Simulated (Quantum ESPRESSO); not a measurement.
# Band extrema and thermoelectric coefficients of InP, part 3 of 4

Wanted: the gap, valleys, effective masses and constant-relaxation-time transport of InP.

Quantum ESPRESSO 7.5; DFT LDA, scalar-relativistic, plane waves, GBRV ultrasoft pseudopotentials.

So far, gap on the ground-state mesh (eV): step 2 (a first look on a coarse mesh) 0.453; step 3 (ground state) 0.457.

The database entry behind the starting cell differs from later determinations by our own check (0.1 to 0.3 % short, probably kX units), so it need not match the best structure at ambient conditions.

**4. Bands over the whole zone**

Transport needs the bands over the whole zone. They are solved at fixed density on 20×20×20 points, with empty bands.

nscf.in reads:

```
&control
  verbosity = 'high'
   calculation = 'nscf'
   prefix = 'x'
   outdir = './tmp'
   pseudo_dir = './pseudo'
/
&system
  nbnd = 17
   ibrav = 0
   nat = 2
   ntyp = 2
   ecutwfc = 40.0
   ecutrho = 240.0
   occupations = 'fixed'
/
&electrons
  diago_full_acc = .true.
  diago_thr_init = 1.0d-9
   conv_thr = 1.0d-12
   mixing_beta = 0.7
   electron_maxstep = 100
/
ATOMIC_SPECIES
 In    114.8180  In.upf
 P      30.9738  P.upf
CELL_PARAMETERS angstrom
     0.000000000    2.930500000    2.930500000
     2.930500000    0.000000000    2.930500000
     2.930500000    2.930500000    0.000000000
ATOMIC_POSITIONS crystal
 In     0.000000000   0.000000000   0.000000000
 P      0.250000000   0.250000000   0.250000000
K_POINTS automatic
 20 20 20 0 0 0
```

On the command line:

```sh
OMP_NUM_THREADS=1 mpirun -n 4 pw.x -nk 4 -in nscf.in > nscf.out
```

What it wrote:

```text
[banner, memory and clock lines left out]
Program PWSCF v.7.5

     Atomic positions and unit cell read from directory:
     ./tmp/x.save/

     Message from routine setup:
     using ibrav=0 with symmetry is DISCOURAGED, use correct ibrav instead

     G-vector sticks info

     bravais-lattice index     =            0
     lattice parameter (alat)  =       7.8317  a.u.
     unit-cell volume          =     339.6658 (a.u.)^3
     number of atoms/cell      =            2
     number of atomic types    =            2
     number of electrons       =        18.00
     number of Kohn-Sham states=           17
     kinetic-energy cutoff     =      40.0000  Ry
     charge density cutoff     =     240.0000  Ry
     Exchange-correlation=  SLA  PZ   NOGX NOGC
                           (   1   1   0   0   0   0   0)

     celldm(1)=   7.831692  celldm(2)=   0.000000  celldm(3)=   0.000000
     celldm(4)=   0.000000  celldm(5)=   0.000000  celldm(6)=   0.000000

     crystal axes: (cart. coord. in units of alat)
               a(1) = (   0.000000   0.707107   0.707107 )
               a(2) = (   0.707107   0.000000   0.707107 )
               a(3) = (   0.707107   0.707107   0.000000 )

     reciprocal axes: (cart. coord. in units 2 pi/alat)
               b(1) = ( -0.707107  0.707107  0.707107 )
               b(2) = (  0.707107 -0.707107  0.707107 )
               b(3) = (  0.707107  0.707107 -0.707107 )

     PseudoPot. # 1 for In read from file:
     ./pseudo/In.upf
     Pseudo is Ultrasoft + core correction, Zval = 13.0
     Using radial grid of  889 points,  6 beta functions with:
                l(1) =   0
                l(2) =   0
                l(3) =   1
                l(4) =   1
                l(5) =   2
                l(6) =   2
     Q(r) pseudized with  6 coefficients,  rinner =    1.400   1.400   1.400
                                                       1.400   1.400

     PseudoPot. # 2 for P  read from file:
     ./pseudo/P.upf
     Pseudo is Ultrasoft + core correction, Zval =  5.0
     Using radial grid of  903 points,  6 beta functions with:
                l(1) =   0
                l(2) =   0
                l(3) =   1
                l(4) =   1
                l(5) =   2
                l(6) =   2
     Q(r) pseudized with  8 coefficients,  rinner =    1.300   1.300   1.300
                                                       1.300   1.300

     atomic species   valence    mass     pseudopotential
     In               13.00   114.81800     In( 1.00)
     P                 5.00    30.97380     P ( 1.00)

     24 Sym. Ops. (no inversion) found

   Cartesian axes

     site n.     atom                  positions (alat units)
         1        In     tau(   1) = (   0.0000000   0.0000000   0.0000000  )
         2        P      tau(   2) = (   0.3535534   0.3535534   0.3535534  )

   Crystallographic axes

     site n.     atom                  positions (cryst. coord.)
         1        In     tau(   1) = (  0.0000000  0.0000000  0.0000000  )
         2        P      tau(   2) = (  0.2500000  0.2500000  0.2500000  )

     number of k points=   256
                       cart. coord. in units 2pi/alat
        k(    1) = (   0.0000000   0.0000000   0.0000000), wk =   0.0002500
        k(    2) = (   0.0353553   0.0353553  -0.0353553), wk =   0.0020000
        k(    3) = (   0.0707107   0.0707107  -0.0707107), wk =   0.0020000
        k(    4) = (   0.1060660   0.1060660  -0.1060660), wk =   0.0020000
        k(    5) = (   0.1414214   0.1414214  -0.1414214), wk =   0.0020000
        k(    6) = (   0.1767767   0.1767767  -0.1767767), wk =   0.0020000
        [...]

                       cryst. coord.
        k(    1) = (   0.0000000   0.0000000   0.0000000), wk =   0.0002500
        k(    2) = (  -0.0000000  -0.0000000   0.0500000), wk =   0.0020000
        k(    3) = (  -0.0000000  -0.0000000   0.1000000), wk =   0.0020000
        k(    4) = (   0.0000000   0.0000000   0.1500000), wk =   0.0020000
        k(    5) = (  -0.0000000  -0.0000000   0.2000000), wk =   0.0020000
        k(    6) = (   0.0000000   0.0000000   0.2500000), wk =   0.0020000
        [...]

     Dense  grid:    21331 G-vectors     FFT dimensions: (  40,  40,  40)

     Smooth grid:    11575 G-vectors     FFT dimensions: (  32,  32,  32)

     Dynamical RAM for                 wfc:       0.38 MB

     Dynamical RAM for     wfc (w. buffer):       0.38 MB

     Dynamical RAM for           str. fact:       0.65 MB

     Dynamical RAM for           local pot:       0.00 MB

     Dynamical RAM for          nlocal pot:       0.80 MB

     Dynamical RAM for                qrad:       2.49 MB

     Dynamical RAM for          rho,v,vnew:       2.44 MB

     Dynamical RAM for           G-vectors:       1.31 MB

     Dynamical RAM for          h,s,v(r/c):       0.05 MB

     Dynamical RAM for          <psi|beta>:       0.01 MB

     Dynamical RAM for                 psi:       0.75 MB

     Dynamical RAM for                hpsi:       0.75 MB

     Dynamical RAM for                spsi:       0.75 MB

     Dynamical RAM for      wfcinit/wfcrot:       0.76 MB

     Dynamical RAM for           addusdens:      15.46 MB

     The potential is recalculated from file :
     ./tmp/x.save/charge-density

     Starting wfcs are   13 randomized atomic wfcs +    4 random wfcs

     Band Structure Calculation
     Davidson diagonalization with overlap

     Computing kpt #:     1  of    64 on this pool

     Computing kpt #:     2  of    64 on this pool

     Computing kpt #:     3  of    64 on this pool

     Computing kpt #:     4  of    64 on this pool

     Computing kpt #:     5  of    64 on this pool

     Computing kpt #:     6  of    64 on this pool

     Computing kpt #:     7  of    64 on this pool

     Computing kpt #:     8  of    64 on this pool

     Computing kpt #:     9  of    64 on this pool

     Computing kpt #:    10  of    64 on this pool

     Computing kpt #:    11  of    64 on this pool

     Computing kpt #:    12  of    64 on this pool

     Computing kpt #:    13  of    64 on this pool

     Computing kpt #:    14  of    64 on this pool

     Computing kpt #:    15  of    64 on this pool

     Computing kpt #:    16  of    64 on this pool

[...]
Computing kpt #:    57  of    64 on this pool

     Computing kpt #:    58  of    64 on this pool

     Computing kpt #:    59  of    64 on this pool

     Computing kpt #:    60  of    64 on this pool

     Computing kpt #:    61  of    64 on this pool

     Computing kpt #:    62  of    64 on this pool

     Computing kpt #:    63  of    64 on this pool

     Computing kpt #:    64  of    64 on this pool

     ethr =  1.00E-09,  avg # of iterations = 49.8

     End of band structure calculation

          k = 0.0000 0.0000 0.0000 (  1459 PWs)   bands (ev):

    -7.4230  -7.4230  -7.4230  -7.2682  -7.2682  -4.8396   6.7342   6.7342
     6.7342   7.1916  10.6765  10.6765  10.6765  14.9682  16.1618  16.1618
    17.7276

          k = 0.0354 0.0354-0.0354 (  1453 PWs)   bands (ev):

    -7.4261  -7.4217  -7.4217  -7.2682  -7.2682  -4.8102   6.2282   6.7000
     6.7000   7.6053  10.6782  10.7275  10.7275  15.1322  15.9792  15.9792
    17.5697

          k = 0.0707 0.0707-0.0707 (  1441 PWs)   bands (ev):

    -7.4356  -7.4179  -7.4179  -7.2679  -7.2679  -4.7232   5.4966   6.6054
     6.6054   8.0435  10.7361  10.8665  10.8665  15.5477  15.6428  15.6428
    17.2764

          k = 0.1061 0.1061-0.1061 (  1432 PWs)   bands (ev):

    -7.4499  -7.4123  -7.4123  -7.2676  -7.2676  -4.5811   4.7273   6.4697
     6.4697   8.2955  10.9492  11.0566  11.0566  15.3574  15.3574  15.9073
    17.2499

     [... levels at further points cut ...]
          k =-0.7071 0.3536 0.0000 (  1448 PWs)   bands (ev):

    -7.5768  -7.3626  -7.3254  -7.2896  -7.2530  -2.3218   0.9918   3.7238
     3.7472  10.9129  10.9785  12.1207  12.7743  16.6969  17.9041  18.5546
    18.6402

     highest occupied, lowest unoccupied level (ev):     6.7342    7.1916

     XML data file, pseudopotentials, collected wavefunctions
```

The job ended after 22 s (4 MPI ranks of Arm Neoverse V2, shared host; peak memory 0.08 GiB).

This step gave:

- gap on the band mesh: 0.4573 eV

**5. Bands along a path**

Eigenvalues along a path through the zone show the dispersion between the points of the mesh.

A path through the symmetry points, for the eye.

bands.in, as its differences from nscf.in of step 4:

```diff
@@ -2,3 +2,3 @@
   verbosity = 'high'
-   calculation = 'nscf'
+   calculation = 'bands'
    prefix = 'x'
@@ -33,3 +33,12 @@
  P      0.250000000   0.250000000   0.250000000
-K_POINTS automatic
- 20 20 20 0 0 0
+K_POINTS crystal
+ 50
+   0.000000000  0.000000000  0.000000000 1
+  -0.062500000 -0.062500000  0.000000000 1
+  -0.125000000 -0.125000000  0.000000000 1
+  -0.187500000 -0.187500000  0.000000000 1
+  -0.250000000 -0.250000000  0.000000000 1
+  -0.312500000 -0.312500000  0.000000000 1
+  -0.375000000 -0.375000000  0.000000000 1
+  -0.437500000 -0.437500000  0.000000000 1
+      [... 42 more points cut here ...]
```

On the command line:

```sh
OMP_NUM_THREADS=1 mpirun -n 4 pw.x -nk 4 -in bands.in > bands.out
```

What it wrote:

```text
[banner, memory and clock lines left out]
Program PWSCF v.7.5

     Atomic positions and unit cell read from directory:
     ./tmp/x.save/

     Message from routine setup:
     using ibrav=0 with symmetry is DISCOURAGED, use correct ibrav instead

     G-vector sticks info

     bravais-lattice index     =            0
     lattice parameter (alat)  =       7.8317  a.u.
     unit-cell volume          =     339.6658 (a.u.)^3
     number of atoms/cell      =            2
     number of atomic types    =            2
     number of electrons       =        18.00
     number of Kohn-Sham states=           17
     kinetic-energy cutoff     =      40.0000  Ry
     charge density cutoff     =     240.0000  Ry
     Exchange-correlation=  SLA  PZ   NOGX NOGC
                           (   1   1   0   0   0   0   0)

     celldm(1)=   7.831692  celldm(2)=   0.000000  celldm(3)=   0.000000
     celldm(4)=   0.000000  celldm(5)=   0.000000  celldm(6)=   0.000000

     crystal axes: (cart. coord. in units of alat)
               a(1) = (   0.000000   0.707107   0.707107 )
               a(2) = (   0.707107   0.000000   0.707107 )
               a(3) = (   0.707107   0.707107   0.000000 )

     reciprocal axes: (cart. coord. in units 2 pi/alat)
               b(1) = ( -0.707107  0.707107  0.707107 )
               b(2) = (  0.707107 -0.707107  0.707107 )
               b(3) = (  0.707107  0.707107 -0.707107 )

     PseudoPot. # 1 for In read from file:
     ./pseudo/In.upf
     Pseudo is Ultrasoft + core correction, Zval = 13.0
     Using radial grid of  889 points,  6 beta functions with:
                l(1) =   0
                l(2) =   0
                l(3) =   1
                l(4) =   1
                l(5) =   2
                l(6) =   2
     Q(r) pseudized with  6 coefficients,  rinner =    1.400   1.400   1.400
                                                       1.400   1.400

     PseudoPot. # 2 for P  read from file:
     ./pseudo/P.upf
     Pseudo is Ultrasoft + core correction, Zval =  5.0
     Using radial grid of  903 points,  6 beta functions with:
                l(1) =   0
                l(2) =   0
                l(3) =   1
                l(4) =   1
                l(5) =   2
                l(6) =   2
     Q(r) pseudized with  8 coefficients,  rinner =    1.300   1.300   1.300
                                                       1.300   1.300

     atomic species   valence    mass     pseudopotential
     In               13.00   114.81800     In( 1.00)
     P                 5.00    30.97380     P ( 1.00)

     24 Sym. Ops. (no inversion) found

   Cartesian axes

     site n.     atom                  positions (alat units)
         1        In     tau(   1) = (   0.0000000   0.0000000   0.0000000  )
         2        P      tau(   2) = (   0.3535534   0.3535534   0.3535534  )

   Crystallographic axes

     site n.     atom                  positions (cryst. coord.)
         1        In     tau(   1) = (  0.0000000  0.0000000  0.0000000  )
         2        P      tau(   2) = (  0.2500000  0.2500000  0.2500000  )

     number of k points=    50
                       cart. coord. in units 2pi/alat
        k(    1) = (   0.0000000   0.0000000   0.0000000), wk =   0.0400000
        k(    2) = (   0.0000000   0.0000000  -0.0883883), wk =   0.0400000
        k(    3) = (   0.0000000   0.0000000  -0.1767767), wk =   0.0400000
        k(    4) = (  -0.0000000   0.0000000  -0.2651650), wk =   0.0400000
        k(    5) = (   0.0000000   0.0000000  -0.3535534), wk =   0.0400000
        k(    6) = (   0.0000000  -0.0000000  -0.4419417), wk =   0.0400000
        [...]

                       cryst. coord.
        k(    1) = (   0.0000000   0.0000000   0.0000000), wk =   0.0400000
        k(    2) = (  -0.0625000  -0.0625000   0.0000000), wk =   0.0400000
        k(    3) = (  -0.1250000  -0.1250000   0.0000000), wk =   0.0400000
        k(    4) = (  -0.1875000  -0.1875000   0.0000000), wk =   0.0400000
        k(    5) = (  -0.2500000  -0.2500000   0.0000000), wk =   0.0400000
        k(    6) = (  -0.3125000  -0.3125000   0.0000000), wk =   0.0400000
        [...]

     Dense  grid:    21331 G-vectors     FFT dimensions: (  40,  40,  40)

     Smooth grid:    11575 G-vectors     FFT dimensions: (  32,  32,  32)

     Dynamical RAM for                 wfc:       0.38 MB

     Dynamical RAM for     wfc (w. buffer):       0.38 MB

     Dynamical RAM for           str. fact:       0.65 MB

     Dynamical RAM for           local pot:       0.00 MB

     Dynamical RAM for          nlocal pot:       0.80 MB

     Dynamical RAM for                qrad:       2.49 MB

     Dynamical RAM for          rho,v,vnew:       2.44 MB

     Dynamical RAM for           G-vectors:       1.31 MB

     Dynamical RAM for          h,s,v(r/c):       0.05 MB

     Dynamical RAM for          <psi|beta>:       0.01 MB

     Dynamical RAM for                 psi:       0.75 MB

     Dynamical RAM for                hpsi:       0.75 MB

     Dynamical RAM for                spsi:       0.75 MB

     Dynamical RAM for      wfcinit/wfcrot:       0.76 MB

     Dynamical RAM for           addusdens:      15.46 MB

     The potential is recalculated from file :
     ./tmp/x.save/charge-density

     Starting wfcs are   13 randomized atomic wfcs +    4 random wfcs

     Band Structure Calculation
     Davidson diagonalization with overlap

     Computing kpt #:     1  of    13 on this pool

     Computing kpt #:     2  of    13 on this pool

     Computing kpt #:     3  of    13 on this pool

     Computing kpt #:     4  of    13 on this pool

     Computing kpt #:     5  of    13 on this pool

     Computing kpt #:     6  of    13 on this pool

     Computing kpt #:     7  of    13 on this pool

     Computing kpt #:     8  of    13 on this pool

     Computing kpt #:     9  of    13 on this pool

     Computing kpt #:    10  of    13 on this pool

     Computing kpt #:    11  of    13 on this pool

     Computing kpt #:    12  of    13 on this pool

     Computing kpt #:    13  of    13 on this pool

     ethr =  1.00E-09,  avg # of iterations = 47.0

     End of band structure calculation

          k = 0.0000 0.0000 0.0000 (  1459 PWs)   bands (ev):

    -7.4230  -7.4230  -7.4230  -7.2682  -7.2682  -4.8396   6.7342   6.7342
     6.7342   7.1916  10.6765  10.6765  10.6765  14.9682  16.1618  16.1618
    17.7276

          k = 0.0000 0.0000-0.0884 (  1447 PWs)   bands (ev):

    -7.4319  -7.4190  -7.4190  -7.2695  -7.2669  -4.7786   6.0082   6.5800
     6.5800   7.9077  10.4745  10.8821  10.8821  15.2827  15.5136  16.1956
    17.8604

          k = 0.0000 0.0000-0.1768 (  1439 PWs)   bands (ev):

    -7.4563  -7.4078  -7.4078  -7.2740  -7.2631  -4.5992   5.1009   6.2015
     6.2015   8.7517  10.0152  11.4160  11.4160  14.4455  16.1868  16.2958
    18.2568

          k =-0.0000 0.0000-0.2652 (  1447 PWs)   bands (ev):

    -7.4902  -7.3911  -7.3911  -7.2823  -7.2573  -4.3106   4.1952   5.7395
     5.7395   9.3946   9.5315  12.1416  12.1416  13.6894  16.4571  17.3337
    18.9094

     [... levels at further points cut ...]
          k = 0.0000 0.0000-0.7071 (  1428 PWs)   bands (ev):

    -7.6105  -7.3209  -7.3167  -7.3167  -7.2319  -2.4053   0.8460   4.3638
     4.3638   8.3352   8.8500  15.6827  16.1250  16.1250  17.4056  18.4019
    18.4019

     XML data file, pseudopotentials, collected wavefunctions
```

Run time: 5 s. Hardware: 4 MPI ranks; peak memory 0.08 GiB.

Electronic bands along the path, in eV, zero at the Fermi or highest occupied level of the dense run; v1 is the highest filled band, c1 the lowest empty one:

```csv
point,v3,v2,v1,c1,c2,c3,c4
Γ,0.00,0.00,0.00,0.46,3.94,3.94,3.94
X,-5.89,-2.37,-2.37,1.60,2.12,8.95,9.39
U,-5.75,-3.38,-1.98,2.20,4.25,7.35,7.38
jump to K,-5.75,-3.38,-1.98,2.20,4.25,7.35,7.38
Γ,0.00,0.00,0.00,0.46,3.94,3.94,3.94
L,-5.85,-1.00,-1.00,1.29,4.70,4.70,6.88
W,-5.74,-3.01,-2.99,4.18,4.24,5.39,6.04
X,-5.89,-2.37,-2.37,1.60,2.12,8.95,9.39
```

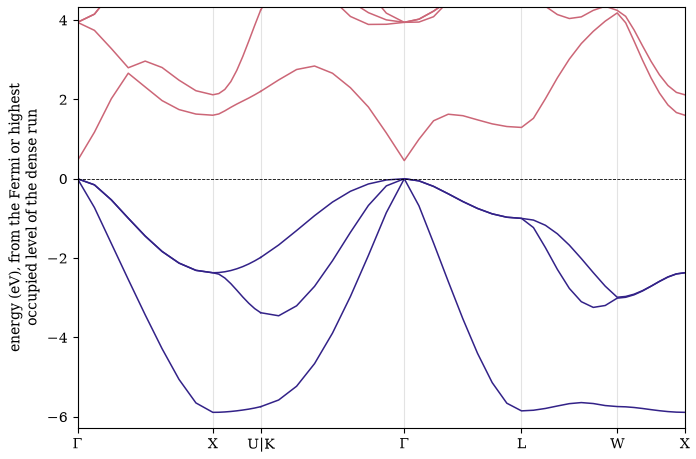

Electronic bands along the path; lines of filled and empty bands in two colours.

The path shows a direct gap of 0.46 eV (valence top at Γ, conduction bottom at Γ).

(Part 3 of 4 ends here.)

[Launcher and loader lines and one remark on files are left out of these logs.]

[Logs are printed without paths, hosts, clocks, repeated set-up lines and the standing remarks that a program may print on its own settings, such as how far it seeks lower states.]

[Hosts, paths, dates, database ids (printed as entryN), source tags and the programs' standing remarks are cut or masked in the printed files.]
